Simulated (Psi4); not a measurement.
# revPBE/6-31G(d) (spherical functions) run of C4H8 (cis-2-butene)

What is the energy change on altering one bond length of C4H8 (cis-2-butene) at revPBE/6-31G* (spherical functions)? 

The calculation is run with Psi4 1.11.

2 further runs of the same task are left out: 2 set aside as unsound or not needed. Runs told in other sessions of the task aren't counted.

**Measured values to compare with.**

From NIST CCCBDB, for the gas: dipole moment 0.26 D.

How close the calculation comes is told below.

**1. The system as given**

C4H8: 12 atoms, total charge 0, spin state singlet. As SMILES, `C/C=C\C`. The shape is that of a PBE0-D4/def2-TZVP optimisation.

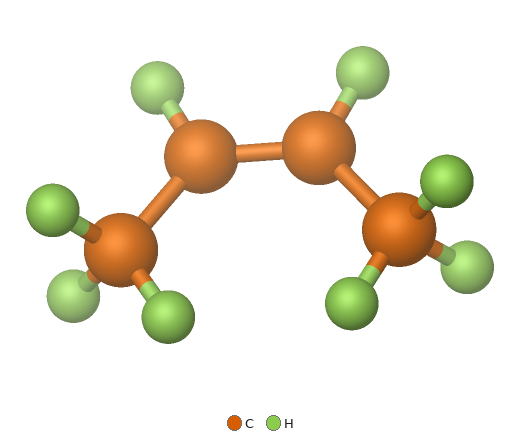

Viewed from a chosen angle; carbon orange, hydrogen green.

**2. The energy at revPBE/6-31G(d) (spherical functions)**

job.inp reads:

```
memory 2200 mb

molecule geom {
  C     -1.93128120     2.38067697    -0.19290324
  C     -1.27467696     0.18441837     1.44541372
  C      0.52099749    -1.53241671     1.06212057
  C      2.32050809    -1.68484202    -1.10057649
  H     -3.90118841     2.26706664    -0.81490660
  H     -1.74708960     4.15575341     0.85372157
  H     -0.74562924     2.51203183    -1.87209498
  H     -2.41361490    -0.01260447     3.14552472
  H      0.72223443    -3.01135417     2.47586248
  H      2.11620980    -3.48631793    -2.09733144
  H      2.05670232    -0.17094463    -2.47229089
  H      4.27684706    -1.60148620    -0.43255831
  units bohr
  symmetry c1
}

set {
  basis                6-31G*
  puream               true
  e_convergence        1e-09
  d_convergence        1e-08
  scf_type             pk
  dft_radial_points    99
  dft_spherical_points 590
}

e, wfn = energy('revpbe', return_wfn=True)
print_variables()
```

Started as:

```
$ psi4 job.inp job.out -n 1
```

job.out:

```text
[...]
  Running in c1 symmetry.
[...]
  Nuclear repulsion =  117.996749242944048
[...]
  Multiplicity = 1
[...]
  Nalpha       = 16
  Nbeta        = 16
[...]
    Number of basis functions: 72
[...]
   @RKS iter   1:  -156.70915474028553   -1.43809e-01   1.24680e-02 ADIIS/DIIS
[...]
   @RKS iter  11:  -157.16530677305440   -4.74643e-12   2.35840e-09 DIIS
[...]
    Orbital Energies [Eh]
    ---------------------
    Doubly Occupied:
       1A     -9.888417     2A     -9.887847     3A     -9.886373
       4A     -9.886349     5A     -0.715930     6A     -0.648791
       7A     -0.582994     8A     -0.462675     9A     -0.419820
      10A     -0.363691    11A     -0.359348    12A     -0.349073
      13A     -0.331917    14A     -0.307805    15A     -0.281259
      16A     -0.199162
[...]
  @RKS Final Energy:  -157.16530677305440
   => Energetics <=
    Nuclear Repulsion Energy =            117.9967492429440483
    One-Electron Energy =                -443.3675704279259548
    Two-Electron Energy =                 192.8689767258256893
    DFT Exchange-Correlation Energy =     -24.6634623138982043
    Empirical Dispersion Energy =           0.0000000000000000
    VV10 Nonlocal Energy =                  0.0000000000000000
    Total Energy =                       -157.1653067730543967
[...]
 Multipole Moments:
 ------------------------------------------------------------------------------------
     Multipole            Electronic (a.u.)      Nuclear  (a.u.)        Total (a.u.)
 ------------------------------------------------------------------------------------
 L = 1.  Multiply by 2.5417464519 to convert [e a0] to [Debye]
 Dipole X            :         -0.4446269            0.4644041            0.0197772
 Dipole Y            :         -0.7954227            0.8309975            0.0355748
 Dipole Z            :          1.4802913           -1.5469917           -0.0667004
 Magnitude           :                                                    0.0781386
[...]
```

Wall time 24 s (1 thread of Intel Xeon Platinum 8259CL at 2.50GHz (Skylake/Cascade Lake), shared host); peak memory 1.5 GiB.

**3. The distorted shape: energy and forces at revPBE/6-31G(d) (spherical functions)**

c4h8.py reads:

```python
import psi4

psi4.set_memory(2200000000)
psi4.set_num_threads(1)
psi4.set_output_file('psi4.out', False)

m = psi4.geometry("""
0 1
C     -1.005771     1.402821    -0.022947
C     -0.658311     0.240611     0.844013
C      0.291919    -0.667899     0.641183
C      1.244179    -0.748559    -0.503267
H     -2.048201     1.342701    -0.352097
H     -0.908301     2.342151     0.530903
H     -0.378351     1.472331    -0.911537
H     -1.261011     0.136351     1.743673
H      0.398409    -1.450519     1.389303
H      1.119850    -1.844880    -1.109860
H      1.104579     0.052561    -1.229147
H      2.279429    -0.704449    -0.149767
symmetry c1
no_reorient
no_com
""")

psi4.set_options({
    'basis': '6-31G*',
    'puream': True,
    'e_convergence': 1e-09,
    'd_convergence': 1e-08,
    'scf_type': 'pk',
    'dft_radial_points': 99,
    'dft_spherical_points': 590,
})

e_tot, wfn = psi4.gradient("revpbe", return_wfn=True)
psi4.oeprop(wfn, "QUADRUPOLE", "LOWDIN_CHARGES", "MULLIKEN_CHARGES", title="REVPBE")
print('gradient / Eh bohr^-1')
print(e_tot.np.round(6))
print(f'energy = {wfn.energy():.10f} Eh')
```

Started as:

```
$ python c4h8.py
```

psi4.out:

```text
[...]
  Running in c1 symmetry.
[...]
  Nuclear repulsion =  117.409394521326149
[...]
  Multiplicity = 1
[...]
  Nalpha       = 16
  Nbeta        = 16
[...]
    Number of basis functions: 72
[...]
   @RKS iter   1:  -156.69733871574147   -1.77691e-01   1.24318e-02 DIIS/ADIIS
[...]
   @RKS iter  12:  -157.15571372397775   -1.81899e-12   3.65764e-09 DIIS
[...]
  @RKS Final Energy:  -157.15571372397775
   => Energetics <=
    Nuclear Repulsion Energy =            117.4093945213261492
    One-Electron Energy =                -442.1983641335435777
    Two-Electron Energy =                 192.2458054649883650
    DFT Exchange-Correlation Energy =     -24.6125495767486839
    Empirical Dispersion Energy =           0.0000000000000000
    VV10 Nonlocal Energy =                  0.0000000000000000
    Total Energy =                       -157.1557137239777546
[...]
  -Total Gradient:
     Atom            X                  Y                   Z
    ------   -----------------  -----------------  -----------------
       1        0.001263589183    -0.001748748130     0.000628047621
       2        0.010813065935    -0.009111856109    -0.003391799020
       3       -0.010607311569     0.013574399006     0.002470266071
       4        0.005579546794     0.051618033756     0.027397374382
       5        0.007745400820    -0.000276250344     0.002738783602
       6       -0.000424053414    -0.007401435320    -0.003532939081
       7       -0.003848251148    -0.001260890214     0.006436760561
       8        0.004643161896     0.000047346674    -0.006621968861
       9       -0.001560874974     0.005907120931    -0.005157866679
      10       -0.006860681716    -0.051433975752    -0.027508387123
      11        0.000779989561    -0.002826322589     0.007000346755
      12       -0.007523834832     0.002912029718    -0.000457094910
[...]
 Multipole Moments:
 ------------------------------------------------------------------------------------
     Multipole            Electronic (a.u.)      Nuclear  (a.u.)        Total (a.u.)
 ------------------------------------------------------------------------------------
 L = 1.  Multiply by 2.5417464519 to convert [e a0] to [Debye]
 Dipole X            :          0.8782031           -0.8721105            0.0060926
 Dipole Y            :         -5.0242897            5.1175503            0.0932606
 Dipole Z            :        -10.7339152           10.7059845           -0.0279308
 Magnitude           :                                                    0.0975438
 L = 2.  Multiply by 1.3450342976 to convert [e a0^2] to [Debye ang]
 Quadrupole XX       :       -137.3174525          118.0272706          -19.2901820
 Quadrupole XY       :         92.0396545          -92.7471033           -0.7074489
[...]
```

The script printed:

```text
gradient / Eh bohr^-1
[[ 1.2640e-03 -1.7490e-03  6.2800e-04]
 [ 1.0813e-02 -9.1120e-03 -3.3920e-03]
 [-1.0607e-02  1.3574e-02  2.4700e-03]
 [ 5.5800e-03  5.1618e-02  2.7397e-02]
 [ 7.7450e-03 -2.7600e-04  2.7390e-03]
 [-4.2400e-04 -7.4010e-03 -3.5330e-03]
 [-3.8480e-03 -1.2610e-03  6.4370e-03]
 [ 4.6430e-03  4.7000e-05 -6.6220e-03]
 [-1.5610e-03  5.9070e-03 -5.1580e-03]
 [-6.8610e-03 -5.1434e-02 -2.7508e-02]
 [ 7.8000e-04 -2.8260e-03  7.0000e-03]
 [-7.5240e-03  2.9120e-03 -4.5700e-04]]
energy = -157.1557137240 Eh
```

Wall time 32 s (1 thread of Intel Xeon Platinum 8259CL at 2.50GHz (Skylake/Cascade Lake), shared host); peak memory 1.5 GiB.

**4. Outcome**

At revPBE/6-31G* (spherical functions):

```
                                                          quantity          value
                                         first shape: total energy  -157.16531 Eh
                                        first shape: dipole moment         0.20 D
                                          first shape: HOMO energy       -5.42 eV
                                          first shape: LUMO energy        0.27 eV
                                        first shape: HOMO–LUMO gap        5.69 eV
                                     distorted shape: total energy  -157.15571 Eh
                                    distorted shape: dipole moment         0.25 D
                                      distorted shape: HOMO energy       -5.44 eV
                                      distorted shape: LUMO energy        0.14 eV
                                    distorted shape: HOMO–LUMO gap        5.58 eV
                         distorted shape: largest force on an atom     3.020 eV/Å
energy change with the C4–H10 bond stretched from 1.095 to 1.259 Å       0.261 eV
```

With the C4–H10 bond stretched from 1.095 to 1.259 Å the energy rises by 0.26 eV (6.0 kcal/mol). The first shape isn't relaxed at this level, so the change isn't measured from a minimum. The measured dipole moment is 0.26 D (NIST CCCBDB); the computed value is 0.06 D (24 %) too low. Mulliken charges (distorted shape) run from -0.53 on C1 to +0.17 on H12; they depend strongly on the basis.
